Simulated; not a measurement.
**Single-point calculation of Ga₂Pt**

Ga₂Pt (Fm-3m, 3 atoms in the cell), computed with DFT, PBE, paw_fr, spin-orbit coupling.

The structure derives from an entry of the Crystallography Open Database. Figures and captions count atoms from 1; the log counts them from 0 in places.

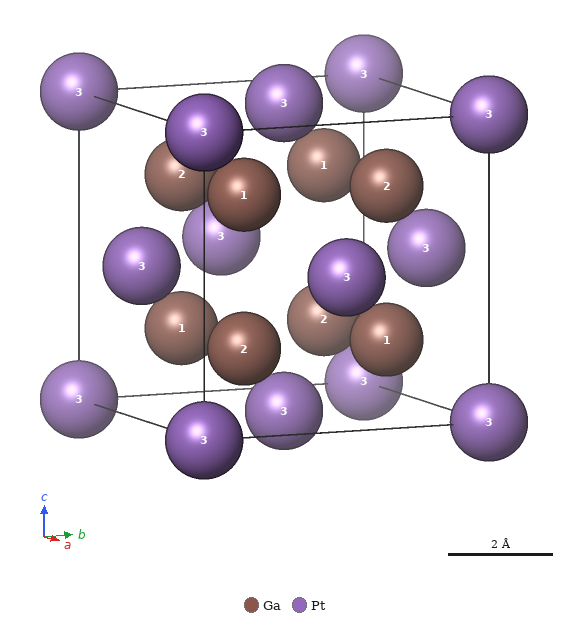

Fig. 1: The structure as given in the input (spheres-only view of the cell 4 times as large as that of the calculation, set on its symmetry axes, seen slightly off an axis; atoms are numbered from 1 in the order of the input).

Input file
```yaml
crystal:
  lattice:
    - [0.0, 3.0043298811, 3.0043298811]
    - [3.0043298811, 0.0, 3.0043298811]
    - [3.0043298811, 3.0043298811, 0.0]
  atoms:
    - { symbol: Ga, position: [0.25, 0.25, 0.25] }
    - { symbol: Ga, position: [0.75, 0.75, 0.75] }
    - { symbol: Pt, position: [0.0, 0.0, 0.0] }
basis:
  ecutwfc: 420
kpoints:
  mp_grid: { grid: [10, 10, 10] }
hamiltonian:
  xc: pbe
  pseudopotentials: { kind: paw_fr }
scf:
  occupations: { method: gaussian, width: 0.1 }
output:
  forces: true
  eigenvalues: true
  stress: true
magnetization:
  noncollinear: true
  spin_orbit: true
```

Run on 2 threads of Arm Neoverse V1, 24 GiB of memory available, shared host.

Command:
```bash
dft run input.yaml --threads 2 --pin off --max-ram 5120MiB --backend cpu --events-out ev --progress --plain --runs-dir out
```

What the program printed
```
Engine: dft, aarch64-unknown-linux-gnu
Pseudopotentials: kind: paw_fr
Pseudopotential: Ga, paw_fr, valence charge 13, recommended cutoff 420 eV (normal), Ga.paw#standard-fr
Pseudopotential: Pt, paw_fr, valence charge 18, recommended cutoff 420 eV (normal), Pt.paw#standard-fr
Functional definition: PBE
  parameter kappa = 0.804
  parameter beta = 0.06672455060314922
  exchange = pbe_x(kappa = kappa, mu = beta*pi^2/3)
  correlation = pbe_c(beta = beta)
non-collinear run that drives no moment, with spin-orbit: no starting moment large enough to seed its density (crystal.atoms[].spin), no starting occupations that ask for one, no magnetisation constraint and no magnetic field, so the semilocal B_xc is pinned to zero
Crystal: 3 atoms, lattice volume = 54.234 Å³
Basis set: ecut = 420 eV, 1067 PW (Γ), exchange–correlation on 60×60×60 points (8 copies of the dense FFT grid, shifted against one another)
Bands: 54, of which v1, the nominal top of the filled ones, is band 44 counted from 1 (43 counted from 0)
Symmetry: 48 space group operations + 48 with time reversal
Magnetic group: BNS 225.117 (UNI 1619), of the structure as read, at distance tolerance 3.8e-5 Å
k-points: 47 of 1000
Projection manifold: j_resolved (fully-relativistic pseudo-atomic orbitals)
Non-local potential: Ga, projectors of the file, l = 0: 2, l = 1: 4, l = 2: 6, l = 3: 2
Non-local potential: Pt, projectors of the file, l = 0: 3, l = 1: 4, l = 2: 4, l = 3: 2
PAW form: soft (Blöchl's): semilocal exchange-correlation on the pseudo side does not see the compensation charge
PAW one-centre angular grid: Ga, 590 points (default); XC on 64 Gauss nodes
PAW one-centre angular grid: Pt, 590 points (default); XC on 64 Gauss nodes
Initial density: superposition of atomic densities (chi_scale 0.1, normalization cell, long waves kept (reshape's long-wave potential 0.00 eV rms))
Initial wavefunctions: pseudopotential atomic-orbital guess
Functional: x = pbe(κ = 0.804, μ = 0.2195149727645171), c = pbe(β = 0.06672455060314922)
SCF iter   1: F=—  HF=-20127.280387 eV  |F-HF|=—  |Δ(HF+E_count)|=         —  Δρ=1.11e-1  dr2=8.95e0  dr2_m=0.00e0 (ungated)  ethr=3.10e-3  |M|=0.00e0 ∫|m|=0.00e0 μB  |m|>n=0.0e0 m-floor=0.0e0 τ_xc=0.0e0  β_m=0.30  ⟨swp⟩=5.5  Hψ=5350  notcnv=0  defer=22
preconditioner: auto → Kerker (q_TF=auto, 2.635 Å⁻¹)  [metal: Δε(μ)=0.078 eV  Ē_g=14.878 eV  σ=0.100 eV  W_gap=0.38  n_scr=14 (ndim 8)  ℏωp=30.3 eV  f_vac=0.012  D(μ)=1.96/eV (n_scr^D=14)]
spin=Noncollinear: Kerker preconditioning applied to the charge; magnetization (m_x, m_y, m_z) channels mix plain (no charge-response kernel on spin).
SCF iter   2: F=—  HF=-20125.867682 eV  |F-HF|=—  |Δ(HF+E_count)|=    1.41e0  Δρ=5.53e-2  dr2=1.82e0  dr2_m=0.00e0 (ungated)  ethr=3.10e-3  |M|=0.00e0 ∫|m|=0.00e0 μB  |m|>n=0.0e0 m-floor=0.0e0 τ_xc=0.0e0  β_m=0.42  ⟨swp⟩=2.0  Hψ=1905  notcnv=0  defer=214
SCF iter   3: F=—  HF=-20125.505635 eV  |F-HF|=—  |Δ(HF+E_count)|=   3.62e-1  Δρ=1.69e-2  dr2=5.80e-2  dr2_m=0.00e0 (ungated)  ethr=3.10e-3  |M|=0.00e0 ∫|m|=0.00e0 μB  |m|>n=0.0e0 m-floor=0.0e0 τ_xc=0.0e0  β_m=0.65  ⟨swp⟩=2.0  Hψ=1640  notcnv=0  defer=214
SCF iter   4: F=—  HF=-20125.526081 eV  |F-HF|=—  |Δ(HF+E_count)|=   2.04e-2  Δρ=4.40e-3  dr2=1.54e-2  dr2_m=0.00e0 (ungated)  ethr=1.32e-4  |M|=0.00e0 ∫|m|=0.00e0 μB  |m|>n=0.0e0 m-floor=0.0e0 τ_xc=0.0e0  β_m=0.59  ⟨swp⟩=2.7  Hψ=2536  notcnv=0  defer=220
SCF iter   5: F=—  HF=-20125.522213 eV  |F-HF|=—  |Δ(HF+E_count)|=   3.87e-3  Δρ=1.84e-3  dr2=3.92e-3  dr2_m=0.00e0 (ungated)  ethr=3.50e-5  |M|=0.00e0 ∫|m|=0.00e0 μB  |m|>n=0.0e0 m-floor=0.0e0 τ_xc=0.0e0  β_m=0.80  ⟨swp⟩=2.0  Hψ=1688  notcnv=0  defer=220
SCF iter   6: F=—  HF=-20125.522671 eV  |F-HF|=—  |Δ(HF+E_count)|=   4.58e-4  Δρ=1.10e-3  dr2=9.21e-4  dr2_m=0.00e0 (ungated)  ethr=8.92e-6  |M|=0.00e0 ∫|m|=0.00e0 μB  |m|>n=0.0e0 m-floor=0.0e0 τ_xc=0.0e0  β_m=0.90  ⟨swp⟩=2.0  Hψ=1498  notcnv=0  defer=220
SCF iter   7: F=—  HF=-20125.523029 eV  |F-HF|=—  |Δ(HF+E_count)|=   3.58e-4  Δρ=3.01e-4  dr2=9.38e-5  dr2_m=0.00e0 (ungated)  ethr=2.09e-6  |M|=0.00e0 ∫|m|=0.00e0 μB  |m|>n=0.0e0 m-floor=0.0e0 τ_xc=0.0e0  β_m=0.95  ⟨swp⟩=2.1  Hψ=1556  notcnv=0  defer=220
SCF iter   8: F=—  HF=-20125.523125 eV  |F-HF|=—  |Δ(HF+E_count)|=   9.52e-5  Δρ=8.24e-5  dr2=5.94e-6  dr2_m=0.00e0 (ungated)  ethr=2.13e-7  |M|=0.00e0 ∫|m|=0.00e0 μB  |m|>n=0.0e0 m-floor=0.0e0 τ_xc=0.0e0  β_m=0.97  ⟨swp⟩=2.0  Hψ=1526  notcnv=0  defer=220
SCF iter   9: F=—  HF=-20125.523132 eV  |F-HF|=—  |Δ(HF+E_count)|=   7.61e-6  Δρ=1.79e-5  dr2=1.35e-7  dr2_m=0.00e0 (ungated)  ethr=1.35e-8  |M|=0.00e0 ∫|m|=0.00e0 μB  |m|>n=0.0e0 m-floor=0.0e0 τ_xc=0.0e0  β_m=0.99  ⟨swp⟩=2.0  Hψ=1981  notcnv=0  defer=220
SCF iter  10: F=-20125.523132 eV  HF=-20125.523132 eV  |F-HF|=7.95e-9  |Δ(HF+E_count)|=   1.58e-7  Δρ=5.74e-6  dr2=1.69e-8  dr2_m=0.00e0 (ungated)  ethr=2.27e-10  |M|=0.00e0 ∫|m|=0.00e0 μB  |m|>n=0.0e0 m-floor=0.0e0 τ_xc=0.0e0  ⟨swp⟩=9.7  Hψ=6000  notcnv=0
SCF 1 converged in 10 iterations: F = -20125.523132 eV  dr2 = 1.69e-8
  greatest PAW one-centre occupation: 1.000 electrons in one spin orbital (limit 2), on the Pt atom at site 2 (counted from 0), in its partial waves of l = 0
```

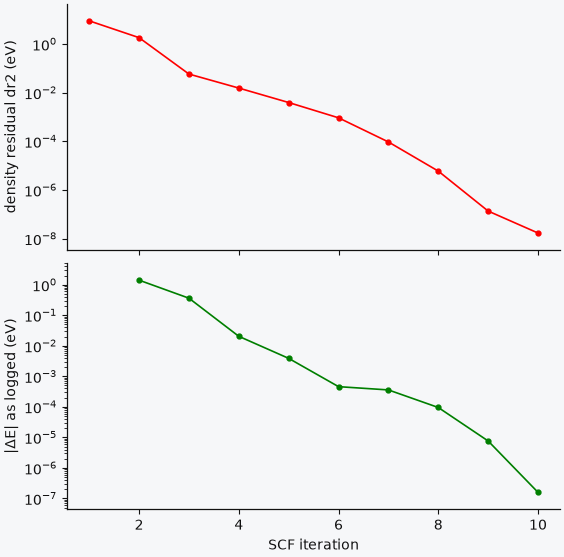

Fig. 2: Convergence of the self-consistent field: density residual dr2 and size of the energy change against the SCF iteration. The residual falls at every step.

```
SCF converged after 10 iterations
Magnetization: |M| = 0.0000 μB,  M = (+0.0000, +0.0000, +0.0000) μB
Absolute magnetization: 0.0000 μB (∫|m|)
  site 0: m = (+0.0000, +0.0000, +0.0000) μB, |m| = 0.0000 μB  (R = 1.07 Å)
  site 1: m = (+0.0000, +0.0000, +0.0000) μB, |m| = 0.0000 μB  (R = 1.07 Å)
  site 2: m = (+0.0000, +0.0000, +0.0000) μB, |m| = 0.0000 μB  (R = 1.07 Å)
Free energy (F): -20125.523132 eV
Harris-Foulkes:  -20125.523132 eV  (|F-HF|=7.95e-9)
Internal energy: -20125.517909 eV  (E = F + TS)
E sigma→0 (E₀):  -20125.520521 eV
Entropy (-TS):   -0.005223 eV (-1.741 meV/atom)
Fermi energy:    12.933052 eV
--- Per-component energies (eV) ---
  E_band       = -312.542156
  E_kinetic    = 869.683130
  E_local      = -5697.905101  (includes V_loc(G=0)·N_el)
  E_nonlocal   = 1036.891358
  E_hartree    = 2503.893662
  E_xc         = -400.555006
  E_vxc        = -419.709997  (∫ρ·V_xc dr)
  E_paw        = -13459.888239  (= ΣΔE_a)
  E_vpaw       = -1109.286963  (= ΣTr[D̂ρ^β])
  E_aug_tail   = -0.000063  (compensation charges beyond the density's cutoff)
  E_ewald      = -4977.637651
  E_smearing   = -0.005223  (= −TS)
  E_closure    = 0.000000  (closes the sum)
  Σ components = -20125.523132   (vs F -20125.523132, Δ=0.00e0)
--- Forces (eV/Å), atoms counted from 1 ---
  atom   1  Ga     0.00000000    -0.00000000     0.00000000
  atom   2  Ga     0.00000000    -0.00000000    -0.00000000
  atom   3  Pt    -0.00000000     0.00000000     0.00000000
  max |Σ_I F_I| component: 2.13e-16 eV/Å
--- Stress (GPa, compression-positive) ---
       -0.378974      -0.000000       0.000000
        0.000000      -0.378974       0.000000
        0.000000      -0.000000      -0.378974
  P = ⅓ Tr σ = -0.3790 GPa (-3.790 kbar)
--- Band table (eV; the first three rows and the last of 47) ---
  k-point 0: bands = ["-85.4954", "-85.4954", "-50.8494", "-50.8494", "-35.8978", "-35.8978", "-35.8978", "-35.8978", "-2.1469", "-2.1469", "-2.1469", "-2.1469", "-2.0912", "-2.0912", "-2.0912", "-2.0912", "-1.7283", "-1.7283", "-1.6793", "-1.6793", "-1.6793", "-1.6793", "-1.5602", "-1.5602", "-1.5159", "-1.5159", "-1.5159", "-1.5159", "2.2345", "2.2345", "7.8679", "7.8679", "7.8679", "7.8679", "8.4938", "8.4938", "9.9107", "9.9107", "9.9107", "9.9107", "12.8691", "12.8691", "16.8697", "16.8697", "17.8865", "17.8865", "17.8865", "17.8865", "18.1692", "18.1692", "18.4792", "18.4792", "18.4792", "18.4792"]
  k-point 1: bands = ["-85.4954", "-85.4954", "-50.8495", "-50.8495", "-35.8980", "-35.8980", "-35.8978", "-35.8978", "-2.1427", "-2.1427", "-2.1414", "-2.1414", "-2.0931", "-2.0931", "-2.0900", "-2.0900", "-1.7257", "-1.7257", "-1.6779", "-1.6779", "-1.6774", "-1.6774", "-1.5624", "-1.5624", "-1.5238", "-1.5238", "-1.5227", "-1.5227", "2.3699", "2.3699", "7.7657", "7.7657", "7.9037", "7.9037", "8.4811", "8.4811", "9.8467", "9.8467", "9.9100", "9.9100", "13.0752", "13.0752", "15.6694", "15.6694", "16.8708", "16.8708", "17.1919", "17.1919", "18.4041", "18.4041", "18.7175", "18.7175", "18.7495", "18.7495"]
  k-point 2: bands = ["-85.4954", "-85.4954", "-50.8495", "-50.8495", "-35.8986", "-35.8986", "-35.8980", "-35.8980", "-2.1312", "-2.1312", "-2.1269", "-2.1269", "-2.0969", "-2.0969", "-2.0871", "-2.0871", "-1.7166", "-1.7166", "-1.6734", "-1.6734", "-1.6731", "-1.6731", "-1.5709", "-1.5709", "-1.5453", "-1.5453", "-1.5416", "-1.5416", "2.7673", "2.7673", "7.4177", "7.4177", "7.9892", "7.9892", "8.5797", "8.5797", "9.7010", "9.7010", "9.9327", "9.9327", "12.8425", "12.8425", "14.6374", "14.6374", "15.7844", "15.7844", "16.2713", "16.2713", "17.9635", "17.9635", "18.4836", "18.4836", "18.6045", "18.6045"]
  k-point 46: bands = ["-85.4953", "-85.4953", "-50.8498", "-50.8498", "-35.9001", "-35.9001", "-35.8994", "-35.8994", "-2.1280", "-2.1280", "-2.1087", "-2.1087", "-2.0955", "-2.0955", "-2.0765", "-2.0765", "-1.6908", "-1.6908", "-1.6688", "-1.6688", "-1.6527", "-1.6527", "-1.6220", "-1.6220", "-1.5870", "-1.5870", "-1.5606", "-1.5606", "6.2367", "6.2367", "6.3541", "6.3541", "7.5778", "7.5778", "8.3932", "8.3932", "9.4878", "9.4878", "9.6461", "9.6461", "10.4050", "10.4050", "10.6789", "10.6789", "12.0852", "12.0852", "16.7218", "16.7218", "18.7041", "18.7041", "19.1156", "19.1156", "21.2539", "21.2539"]
```

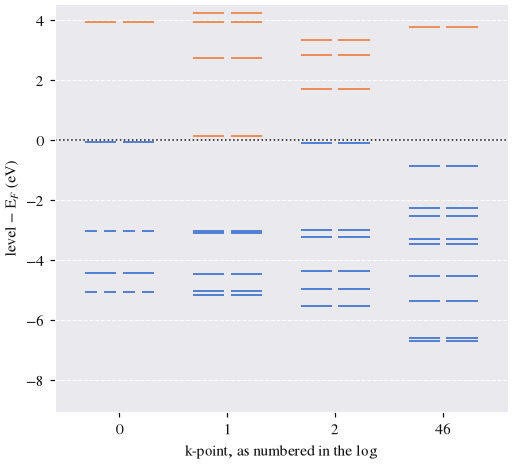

Fig. 3: Kohn–Sham levels near the Fermi level (dotted) at the few k-points that the log prints; levels within 0.02 eV of each other stand side by side. The system is metallic on the full mesh.

Results in brief

| quantity | value |
| --- | --- |
| outcome | converged |
| space group (tolerance 0.01 Å) | Fm-3m (225) |
| electrons treated | 44 |
| free energy | −20125.5231 eV |
| Fermi energy | 12.933 eV |
| gap on the k-point mesh | none (metallic) |
| net moment of the cell | 0.00 μB |
| integrated absolute moment | 0.00 μB |
| pressure | −0.38 GPa |
| largest force (length of the vector) | under 0.001 eV/Å |
| wall time | 14 s (CPU time 28 s) |
| peak memory | 0.61 GiB |

Settings chosen away from the usual ones: hamiltonian.pseudopotentials set to {"kind": "paw_fr"}; magnetization set to {"noncollinear": true, "spin_orbit": true}.
